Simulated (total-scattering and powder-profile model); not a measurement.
# Distances between atoms in TiAl₂O₅: the function G(r)

TiAl₂O₅ in the orthorhombic space group Cmcm; a = 3.592 Å, b = 9.343 Å and c = 9.666 Å (computed by DFT). G(r) = 4πr(ρ(r) − ρ₀) was simulated for X-rays from the atoms' positions and thermal motion, cut at Q = 18 Å⁻¹ as a measurement would be.

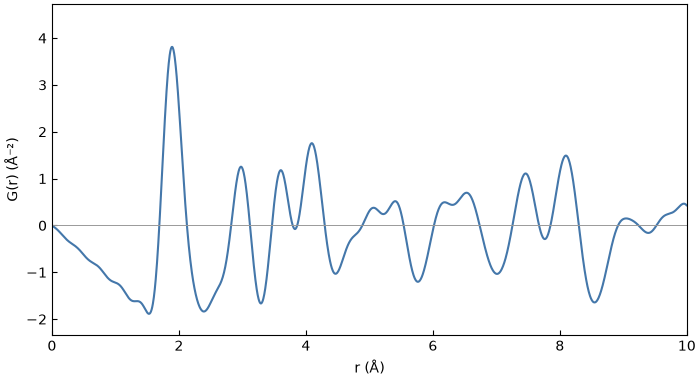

Al–O pairs make the first peak, at 1.89 Å. In the structure Al has six O neighbours at 1.83 to 2.07 Å. Ti–O pairs at 1.84 to 1.95 Å and Ti–O pairs at 2.14 Å lie under the same peak or beside it. Next come O–O pairs at 2.40 to 2.58 Å. Below the first distance there are no pairs, so G(r) falls along −4πρ₀r, here with ρ₀ = 0.099 atoms/Å³; the ripples on that line and between the peaks come from the cut at Q = 18 Å⁻¹. With X-rays a pair counts by the product of its electrons: Ti–Ti weighs 7.6 times as much as O–O.

| pair | distance (Å) | neighbours per first atom |
| --- | --- | --- |
| Al–O | 1.83 to 2.07 | 6 |
| Ti–O | 1.84 to 1.95 | 4 |
| Ti–O | 2.14 | 2 |
| O–O | 2.40 to 2.58 | 4 |
| Al–Al | 2.84 to 2.93 | 3 |
| O–O | 2.85 to 3.14 | 6.4 |
| Ti–Al | 2.98 to 3.07 | 6 |
